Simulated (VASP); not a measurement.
# ZnSe (Stilleite): accuracy against cost in the SCF solver and smearing, part 3 of 3

Aim: find what the SCF solver and smearing change for ZnSe (Stilleite), and what they cost. The atoms are off their equilibrium sites, so that forces can be compared too. The series runs use r2SCAN. The atoms of the start are displaced at random from the sites of a F-43m cell.

VASP 6.6.1; r2SCAN; plane waves and PAW (Zn, Se).

Still holding for the runs below: Spin-orbit coupling is off here; it would split degenerate levels, and it lifts a valence top of Se p states by about 0.1 eV.

So far. Step 14 (Smearing: ISMEAR = -1, SIGMA = 0.2): Against the run before the energy at zero width moves by +0.09 meV an atom and the pressure by -0.02 GPa, after 16 cycles in 4 min. The entropy term T·S comes to 0.25 meV an atom in size.

## 15. Smearing: ISMEAR = -1, SIGMA = 0.5

INCAR

```
SYSTEM = ZnSe
PREC = Accurate
ENCUT = 400
EDIFF = 1E-06
NELM = 100
ISMEAR = -1
SIGMA = 0.5
LREAL = .FALSE.
ALGO = Normal
METAGGA = R2SCAN
LASPH = .TRUE.
NBANDS = 15
LORBIT = 11
LWAVE = .FALSE.
LCHARG = .FALSE.
KPAR = 2
ISIF = 2
```

POSCAR

```
ZnSe
1.0
    0.0000000000      2.8338000000      2.8338000000
    2.8338000000      0.0000000000      2.8338000000
    2.8338000000      2.8338000000      0.0000000000
Zn Se
1 1
Direct
   -0.0007710000      0.0024180000     -0.0012080000
    0.2407990000      0.2413540000      0.2578680000
```

KPOINTS

```
Automatic mesh
0
Gamma
8 8 8
0 0 0
```

The projector-augmented-wave data sets are Zn and Se (PBE family, release 64).

On the command line:

```sh
> mpirun -np 2 vasp_std
```

The program printed:

```text
[... set-up lines as in an earlier step ...]
 entering main loop
       N       E                     dE             d eps       ncg     rms          rms(c)
DAV:   1     0.579591279003E+02    0.57959E+02   -0.78140E+03  7808   0.116E+03
DAV:   2    -0.229603238550E+02   -0.80919E+02   -0.76788E+02  8941   0.234E+02
DAV:   3    -0.276641025673E+02   -0.47038E+01   -0.46863E+01  9319   0.598E+01
DAV:   4    -0.276974657443E+02   -0.33363E-01   -0.33360E-01  9585   0.549E+00
[...]
DAV:  14    -0.249122335658E+02    0.12568E-05   -0.29910E-06  6834   0.339E-02    0.110E-03
DAV:  15    -0.249122347173E+02   -0.11515E-05   -0.19643E-07  4152   0.107E-02    0.232E-04
DAV:  16    -0.249122344953E+02    0.22197E-06   -0.72260E-08  4089   0.370E-03
   1 F= -.24912234E+02 E0= -.24864489E+02  d E =-.954909E-01
```

It took 4 min on 2 MPI ranks of Intel Xeon Platinum 8259CL at 2.50GHz (Skylake/Cascade Lake), shared host; peak memory 0.51 GiB.

From OUTCAR (step 15):

```text
  Total        0.0040076      0.0055592     -0.0178962      0.3042453      0.0316503     -0.0103682
  in kB        0.1410768      0.1956967     -0.6299905     10.7101818      1.1141680     -0.3649850
  external PRESSURE =      -0.0977390 kB  Pullay stress =       0.0000000 kB

 POSITION                                       TOTAL-FORCE (eV/Angst)
 -----------------------------------------------------------------------------------
      2.83723      5.66199      2.83847        -0.025573     -0.000684     -0.294687
      1.41470      1.41312      1.36633         0.025573      0.000684      0.294687
 -----------------------------------------------------------------------------------
    total drift:                                0.006258     -0.008885      0.008620

  FREE ENERGIE OF THE ION-ELECTRON SYSTEM (eV)
  ---------------------------------------------------
  free  energy   TOTEN  =       -24.9122344953 eV

  energy  without entropy=      -24.8167436023  energy(sigma->0) =      -24.86448905

[... 2 parts as in an earlier step ...]

[... 1 further part left out ...]
[key lines of the parts left out:]
E-fermi :   2.8111
```

Against the run before the energy at zero width moves by +14.75 meV an atom and the pressure by +0.22 GPa, after 16 cycles in 4 min. The entropy term T·S comes to 47.75 meV an atom in size.

## 16. Smearing: ISMEAR = 2, SIGMA = 0.01

Changes to INCAR since step 15:

```diff
@@ -5,4 +5,4 @@
 NELM = 100
-ISMEAR = -1
-SIGMA = 0.5
+ISMEAR = 2
+SIGMA = 0.01
 LREAL = .FALSE.
```

POSCAR is that of step 15.

KPOINTS is that of step 15.

On the command line:

```sh
> mpirun -np 2 vasp_std
```

The program printed:

```text
[... set-up lines as in an earlier step ...]
 entering main loop
       N       E                     dE             d eps       ncg     rms          rms(c)
DAV:   1     0.581635614486E+02    0.58164E+02   -0.78140E+03  7808   0.116E+03
DAV:   2    -0.229338479840E+02   -0.81097E+02   -0.76987E+02  8941   0.235E+02
[... 1 cycle as in an earlier step ...]
DAV:   4    -0.276757172641E+02   -0.33382E-01   -0.33379E-01  9585   0.549E+00
[... 2 cycles as in an earlier step ...]
DAV:   7    -0.248782860803E+02    0.29628E-01   -0.30702E-01  9704   0.915E+00    0.222E+00
DAV:   8    -0.248922397929E+02   -0.13954E-01   -0.34999E-02  9592   0.180E+00    0.538E-01
[... 1 cycle as in an earlier step ...]
DAV:  10    -0.248941814371E+02   -0.11866E-03   -0.94981E-04  9012   0.428E-01    0.542E-02
DAV:  11    -0.248941571291E+02    0.24308E-04   -0.35260E-04 10453   0.419E-01    0.421E-02
DAV:  12    -0.248941448323E+02    0.12297E-04   -0.10103E-04  9431   0.247E-01    0.763E-03
DAV:  13    -0.248941518315E+02   -0.69992E-05   -0.11203E-05 10369   0.648E-02    0.438E-03
DAV:  14    -0.248941507679E+02    0.10636E-05   -0.25482E-06  6785   0.299E-02    0.789E-04
[... 1 cycle as in an earlier step ...]
   1 F= -.24894152E+02 E0= -.24894152E+02  d E =-.190963E-31
```

Elapsed: 3.7 min, on 2 MPI ranks; peak memory 0.5 GiB.

OUTCAR, selected parts (step 16):

```text
  Total       -0.0544884     -0.0529338     -0.0759236      0.2953793      0.0307429     -0.0100584
  in kB       -1.9181270     -1.8633987     -2.6726988     10.3980778      1.0822258     -0.3540808
  external PRESSURE =      -2.1514081 kB  Pullay stress =       0.0000000 kB

[... 5 parts as in an earlier step ...]

[... 1 further part left out ...]
[key lines of the parts left out:]
E-fermi :   1.4394
```

Methfessel-Paxton smearing is not meant for a cell with a gap.

Against the first of the series the energy at zero width stays within 0.01 meV an atom and the pressure within 0.01 GPa, after 15 cycles in 3.7 min. The entropy term T·S comes to 0.00 meV an atom in size.

## 17. Smearing: ISMEAR = 2, SIGMA = 0.05

Changes to INCAR since step 16:

```diff
@@ -6,3 +6,3 @@
 ISMEAR = 2
-SIGMA = 0.01
+SIGMA = 0.05
 LREAL = .FALSE.
```

POSCAR is that of step 16.

KPOINTS is that of step 16.

On the command line:

```sh
> mpirun -np 2 vasp_std
```

The program printed:

```text
[... set-up lines as in an earlier step ...]
 entering main loop
       N       E                     dE             d eps       ncg     rms          rms(c)
DAV:   1     0.581635539388E+02    0.58164E+02   -0.78140E+03  7808   0.116E+03
DAV:   2    -0.229338501351E+02   -0.81097E+02   -0.76974E+02  8941   0.234E+02
DAV:   3    -0.276423299693E+02   -0.47085E+01   -0.46936E+01  9319   0.598E+01
DAV:   4    -0.276757172641E+02   -0.33387E-01   -0.33379E-01  9585   0.549E+00
[... 3 cycles as in an earlier step ...]
DAV:   8    -0.248922350917E+02   -0.13948E-01   -0.34999E-02  9592   0.180E+00    0.538E-01
DAV:   9    -0.248940627779E+02   -0.18277E-02   -0.42799E-03 10313   0.152E+00    0.870E-02
DAV:  10    -0.248941814377E+02   -0.11866E-03   -0.94982E-04  9012   0.428E-01    0.542E-02
DAV:  11    -0.248941524270E+02    0.29011E-04   -0.35260E-04 10453   0.419E-01    0.421E-02
DAV:  12    -0.248941401292E+02    0.12298E-04   -0.10103E-04  9431   0.247E-01    0.763E-03
DAV:  13    -0.248941471287E+02   -0.69995E-05   -0.11204E-05 10369   0.648E-02    0.438E-03
DAV:  14    -0.248941460647E+02    0.10640E-05   -0.25485E-06  6785   0.299E-02    0.789E-04
DAV:  15    -0.248941470637E+02   -0.99891E-06   -0.14007E-07  4131   0.789E-03
   1 F= -.24894147E+02 E0= -.24894148E+02  d E =0.448787E-05
```

Elapsed: 3.7 min, on 2 MPI ranks; peak memory 0.51 GiB; 7.4 min of CPU time.

OUTCAR, selected parts (step 17):

```text
  Total       -0.0544858     -0.0529310     -0.0759336      0.2953725      0.0307417     -0.0100567
  in kB       -1.9180347     -1.8633015     -2.6730490     10.3978399      1.0821822     -0.3540198
  external PRESSURE =      -2.1514617 kB  Pullay stress =       0.0000000 kB

 POSITION                                       TOTAL-FORCE (eV/Angst)
 -----------------------------------------------------------------------------------
      2.83723      5.66199      2.83847        -0.025865     -0.000630     -0.297731
      1.41470      1.41312      1.36633         0.025865      0.000630      0.297731
 -----------------------------------------------------------------------------------
    total drift:                                0.006294     -0.008940      0.008678

  FREE ENERGIE OF THE ION-ELECTRON SYSTEM (eV)
  ---------------------------------------------------
  free  energy   TOTEN  =       -24.8941470637 eV

  energy  without entropy=      -24.8941515515  energy(sigma->0) =      -24.89414819

[... 2 parts as in an earlier step ...]

[... 1 further part left out ...]
[key lines of the parts left out:]
E-fermi :   1.3878
```

Against the run before the energy at zero width stays within 0.01 meV an atom and the pressure within 0.01 GPa, after 15 cycles in 3.7 min. The entropy term T·S comes to 0.00 meV an atom in size.

## 18. Smearing: ISMEAR = 2, SIGMA = 0.1

Changes to INCAR since step 17:

```diff
@@ -6,3 +6,3 @@
 ISMEAR = 2
-SIGMA = 0.05
+SIGMA = 0.1
 LREAL = .FALSE.
```

POSCAR is that of step 17.

KPOINTS is that of step 17.

On the command line:

```sh
> mpirun -np 2 vasp_std
```

The program printed:

```text
[... set-up lines as in an earlier step ...]
 entering main loop
       N       E                     dE             d eps       ncg     rms          rms(c)
DAV:   1     0.581634898163E+02    0.58163E+02   -0.78140E+03  7808   0.116E+03
DAV:   2    -0.229338286276E+02   -0.81097E+02   -0.76965E+02  8941   0.234E+02
[... 1 cycle as in an earlier step ...]
DAV:   4    -0.276757083085E+02   -0.33373E-01   -0.33379E-01  9585   0.549E+00
DAV:   5    -0.276758575473E+02   -0.14924E-03   -0.14924E-03  9718   0.322E-01    0.504E+00
DAV:   6    -0.249079066445E+02    0.27680E+01   -0.13873E+00  8752   0.341E+01    0.471E+00
DAV:   7    -0.248782797454E+02    0.29627E-01   -0.30701E-01  9704   0.915E+00    0.222E+00
[...]
DAV:  13    -0.248941442967E+02   -0.69994E-05   -0.11201E-05 10369   0.648E-02    0.438E-03
DAV:  14    -0.248941432329E+02    0.10638E-05   -0.25475E-06  6785   0.299E-02    0.788E-04
DAV:  15    -0.248941442319E+02   -0.99900E-06   -0.14001E-07  4131   0.788E-03
   1 F= -.24894144E+02 E0= -.24894142E+02  d E =-.879226E-05
```

Wall time 3.7 min (2 MPI ranks); peak memory 0.51 GiB; 7.4 min of CPU time.

OUTCAR, selected parts (step 18):

```text
  Total       -0.0546777     -0.0531300     -0.0754047      0.2955402      0.0307857     -0.0101378
  in kB       -1.9247901     -1.8703069     -2.6544309     10.4037402      1.0837327     -0.3568762
  external PRESSURE =      -2.1498426 kB  Pullay stress =       0.0000000 kB

 POSITION                                       TOTAL-FORCE (eV/Angst)
 -----------------------------------------------------------------------------------
      2.83723      5.66199      2.83847        -0.025840     -0.000676     -0.297660
      1.41470      1.41312      1.36633         0.025840      0.000676      0.297660
 -----------------------------------------------------------------------------------
    total drift:                                0.006294     -0.008940      0.008678

  FREE ENERGIE OF THE ION-ELECTRON SYSTEM (eV)
  ---------------------------------------------------
  free  energy   TOTEN  =       -24.8941442319 eV

  energy  without entropy=      -24.8941354397  energy(sigma->0) =      -24.89414203

[... 2 parts as in an earlier step ...]

[... 1 further part left out ...]
[key lines of the parts left out:]
E-fermi :   1.4188
```

Against the run before the energy at zero width stays within 0.01 meV an atom and the pressure within 0.01 GPa, after 15 cycles in 3.7 min. The entropy term T·S comes to 0.00 meV an atom in size.

## 19. Smearing: ISMEAR = 2, SIGMA = 0.2

Changes to INCAR since step 18:

```diff
@@ -6,3 +6,3 @@
 ISMEAR = 2
-SIGMA = 0.1
+SIGMA = 0.2
 LREAL = .FALSE.
```

POSCAR is that of step 18.

KPOINTS is that of step 18.

On the command line:

```sh
> mpirun -np 2 vasp_std
```

The program printed:

```text
[... set-up lines as in an earlier step ...]
 entering main loop
       N       E                     dE             d eps       ncg     rms          rms(c)
DAV:   1     0.581630671096E+02    0.58163E+02   -0.78140E+03  7808   0.116E+03
DAV:   2    -0.229338085347E+02   -0.81097E+02   -0.76973E+02  8941   0.234E+02
DAV:   3    -0.276421948757E+02   -0.47084E+01   -0.46937E+01  9319   0.598E+01
DAV:   4    -0.276755748143E+02   -0.33380E-01   -0.33374E-01  9585   0.549E+00
[...]
DAV:  13    -0.248940548387E+02   -0.69971E-05   -0.11202E-05 10376   0.648E-02    0.438E-03
DAV:  14    -0.248940537764E+02    0.10623E-05   -0.25476E-06  6785   0.299E-02    0.789E-04
DAV:  15    -0.248940547760E+02   -0.99966E-06   -0.14023E-07  4131   0.790E-03
   1 F= -.24894055E+02 E0= -.24894223E+02  d E =0.674718E-03
```

The job ended after 3.7 min (2 MPI ranks; peak memory 0.51 GiB).

OUTCAR, selected parts (step 19):

```text
  Total       -0.0558177     -0.0542790     -0.0756622      0.2986649      0.0311221     -0.0103521
  in kB       -1.9649189     -1.9107528     -2.6634955     10.5137376      1.0955755     -0.3644207
  external PRESSURE =      -2.1797224 kB  Pullay stress =       0.0000000 kB

 POSITION                                       TOTAL-FORCE (eV/Angst)
 -----------------------------------------------------------------------------------
      2.83723      5.66199      2.83847        -0.025697     -0.000716     -0.296154
      1.41470      1.41312      1.36633         0.025697      0.000716      0.296154
 -----------------------------------------------------------------------------------
    total drift:                                0.006295     -0.008941      0.008678

  FREE ENERGIE OF THE ION-ELECTRON SYSTEM (eV)
  ---------------------------------------------------
  free  energy   TOTEN  =       -24.8940547760 eV

  energy  without entropy=      -24.8947294943  energy(sigma->0) =      -24.89422346

[... 2 parts as in an earlier step ...]

[... 1 further part left out ...]
[key lines of the parts left out:]
E-fermi :   1.3470
```

Against the run before the energy at zero width moves by -0.04 meV an atom while the pressure stays within 0.01 GPa, after 15 cycles in 3.7 min. The entropy term T·S comes to 0.34 meV an atom in size.

## 20. Smearing: ISMEAR = 2, SIGMA = 0.5

Changes to INCAR since step 19:

```diff
@@ -6,3 +6,3 @@
 ISMEAR = 2
-SIGMA = 0.2
+SIGMA = 0.5
 LREAL = .FALSE.
```

POSCAR is that of step 19.

KPOINTS is that of step 19.

On the command line:

```sh
> mpirun -np 2 vasp_std
```

The program printed:

```text
[... set-up lines as in an earlier step ...]
 entering main loop
       N       E                     dE             d eps       ncg     rms          rms(c)
DAV:   1     0.581613358983E+02    0.58161E+02   -0.78140E+03  7808   0.116E+03
DAV:   2    -0.229338353245E+02   -0.81095E+02   -0.76974E+02  8941   0.235E+02
DAV:   3    -0.276414284054E+02   -0.47076E+01   -0.46929E+01  9319   0.598E+01
DAV:   4    -0.276747967276E+02   -0.33368E-01   -0.33363E-01  9585   0.549E+00
[...]
DAV:  14    -0.248932730715E+02    0.10635E-05   -0.25515E-06  6778   0.300E-02    0.791E-04
DAV:  15    -0.248932740726E+02   -0.10011E-05   -0.14080E-07  4131   0.793E-03    0.293E-04
DAV:  16    -0.248932738857E+02    0.18695E-06   -0.64064E-08  4089   0.412E-03
   1 F= -.24893274E+02 E0= -.24893575E+02  d E =0.120401E-02
```

Wall time 3.9 min (2 MPI ranks); peak memory 0.51 GiB; 7.8 min of CPU time.

OUTCAR, selected parts (step 20):

```text
  Total       -0.0610151     -0.0594652     -0.0819455      0.2997612      0.0312160     -0.0102604
  in kB       -2.1478821     -2.0933215     -2.8846823     10.5523304      1.0988816     -0.3611920
  external PRESSURE =      -2.3752953 kB  Pullay stress =       0.0000000 kB

 POSITION                                       TOTAL-FORCE (eV/Angst)
 -----------------------------------------------------------------------------------
      2.83723      5.66199      2.83847        -0.025669     -0.000677     -0.295790
      1.41470      1.41312      1.36633         0.025669      0.000677      0.295790
 -----------------------------------------------------------------------------------
    total drift:                                0.006294     -0.008940      0.008663

  FREE ENERGIE OF THE ION-ELECTRON SYSTEM (eV)
  ---------------------------------------------------
  free  energy   TOTEN  =       -24.8932738857 eV

  energy  without entropy=      -24.8944778993  energy(sigma->0) =      -24.89357489

[... 2 parts as in an earlier step ...]

[... 1 further part left out ...]
[key lines of the parts left out:]
E-fermi :   1.4393
```

Against the run before the energy at zero width moves by +0.32 meV an atom and the pressure by -0.02 GPa, after 16 cycles in 3.9 min. The entropy term T·S comes to 0.60 meV an atom in size.

## 21. Smearing: ISMEAR = -5

Changes to INCAR since step 20:

```diff
@@ -5,4 +5,4 @@
 NELM = 100
-ISMEAR = 2
-SIGMA = 0.5
+ISMEAR = -5
+SIGMA = 0.05
 LREAL = .FALSE.
```

POSCAR is that of step 20.

KPOINTS is that of step 20.

On the command line:

```sh
> mpirun -np 2 vasp_std
```

The program printed:

```text
[... set-up lines as in an earlier step ...]
 entering main loop
       N       E                     dE             d eps       ncg     rms          rms(c)
DAV:   1     0.581821007354E+02    0.58182E+02   -0.78140E+03  7808   0.116E+03
DAV:   2    -0.229338501348E+02   -0.81116E+02   -0.77399E+02  8941   0.235E+02
[... 12 cycles as in an earlier step ...]
DAV:  15    -0.248941517668E+02   -0.99896E-06   -0.14007E-07  4131   0.789E-03
   1 F= -.24894152E+02 E0= -.24894152E+02  d E =0.000000E+00
```

The job ended after 3.8 min (2 MPI ranks; peak memory 0.52 GiB; 7.5 min of CPU time).

OUTCAR, selected parts (step 21):

```text
  Total       -0.0544884     -0.0529338     -0.0759236      0.2953793      0.0307429     -0.0100584
  in kB       -1.9181269     -1.8633987     -2.6726991     10.3980771      1.0822262     -0.3540812
  external PRESSURE =      -2.1514082 kB  Pullay stress =       0.0000000 kB

  FREE ENERGIE OF THE ION-ELECTRON SYSTEM (eV)
  ---------------------------------------------------
  free  energy   TOTEN  =       -24.8941517668 eV

[... 4 parts as in an earlier step ...]

[... 1 further part left out ...]
[key lines of the parts left out:]
E-fermi :   1.4329
```

Against the first of the series the energy at zero width stays within 0.01 meV an atom and the pressure within 0.01 GPa, after 15 cycles in 3.8 min.

## 22. The smearing series as a table

This step: convergence of r2SCAN results with the smearing; plane waves and PAW (VASP 6.6.1).

No new run; the numbers come from the runs before.

Differences are taken from the run with ISMEAR = -1, SIGMA = 0.01. Results of the series, by row:

| setting | status | energy less the reference (meV/atom) | pressure (GPa) | largest force difference (meV/Å) | gap (eV) | SCF cycles | wall time (s) |
| --- | --- | --- | --- | --- | --- | --- | --- |
| ISMEAR = -1, SIGMA = 0.01 | converged | 0 | -0.2151 | 0 | 1.81 | 15 | 228 |
| ISMEAR = -1, SIGMA = 0.05 | converged | 0 | -0.2151 | 0 | 1.81 | 15 | 226 |
| ISMEAR = -1, SIGMA = 0.1 | converged | 4.70e-4 | -0.2151 | 0 | 1.81 | 15 | 230 |
| ISMEAR = -1, SIGMA = 0.2 | converged | 0.08596 | -0.2326 | 0.03 | 1.81 | 16 | 237 |
| ISMEAR = -1, SIGMA = 0.5 | converged | 14.83 | -0.009774 | 3.041 | 1.813 | 16 | 237 |
| ISMEAR = 2, SIGMA = 0.01 | converged | 0 | -0.2151 | 0 | 1.81 | 15 | 224 |
| ISMEAR = 2, SIGMA = 0.05 | converged | 0.00179 | -0.2151 | 0.003 | 1.81 | 15 | 224 |
| ISMEAR = 2, SIGMA = 0.1 | converged | 0.00487 | -0.215 | 0.068 | 1.81 | 15 | 224 |
| ISMEAR = 2, SIGMA = 0.2 | converged | -0.03585 | -0.218 | 1.574 | 1.81 | 15 | 224 |
| ISMEAR = 2, SIGMA = 0.5 | converged | 0.2884 | -0.2375 | 1.938 | 1.81 | 16 | 236 |
| ISMEAR = -5 | converged | 0 | -0.2151 | 0 | 1.81 | 15 | 225 |

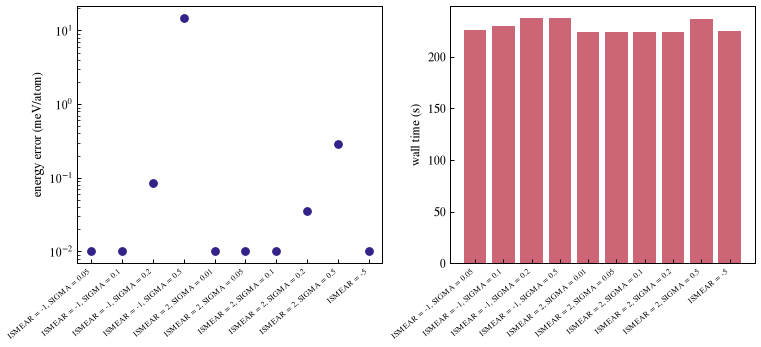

The energy error in size, against the reference run (errors under 0.01 are drawn at 0.01), and the wall time by setting.

## 23. What came out

```json
{
 "fewest SCF cycles": "AMIX = 0.8 (13)",
 "most SCF cycles among converged runs": "IMIX = 1, AMIX = 0.2 (39)",
 "spread of the pressure over the SCF solver": "0.0675 GPa",
 "spread of the energy over the SCF solver": "0.0021 meV/atom",
 "spread of the pressure over the smearing": "0.228 GPa",
 "spread of the energy over the smearing": "14.9 meV/atom"
}
```

**Reading.** All SCF solvers that converged agree within 0.05 meV an atom. No setting beats the 3.8 min of ALGO = Normal by a fifth or more; the slowest converged run is IMIX = 1, AMIX = 0.2, at 8.6 min. On a shared host such times are rough. The usual rule keeps the entropy term T·S under 1 meV an atom, which holds up to a width of 0.2 eV for Fermi-Dirac and 0.5 eV for second-order Methfessel-Paxton. Farthest in energy from the narrowest smearing lies ISMEAR = -1, SIGMA = 0.5 (+14.8 meV an atom, +0.21 GPa, 3.0 meV/Å in forces). Methfessel-Paxton smearing is made for metals and can give negative occupations at band edges.

[Lines on the potential files, build, host, timing and source positions are cut from VASP's logs without a mark.]

[Logs are printed without paths, hosts, clocks, repeated set-up lines and the standing remarks that a program may print on its own settings, such as how far it seeks lower states.]

[Hosts, paths, dates, database ids (printed as entryN), source tags and the programs' standing remarks are cut or masked in the printed files.]

[A measured line is paired with the nearest computed mode of its activity, which favours agreement.]

[In band tables of VASP the shares of atoms and orbitals are scaled to a sum of 1 inside the atoms' spheres.]
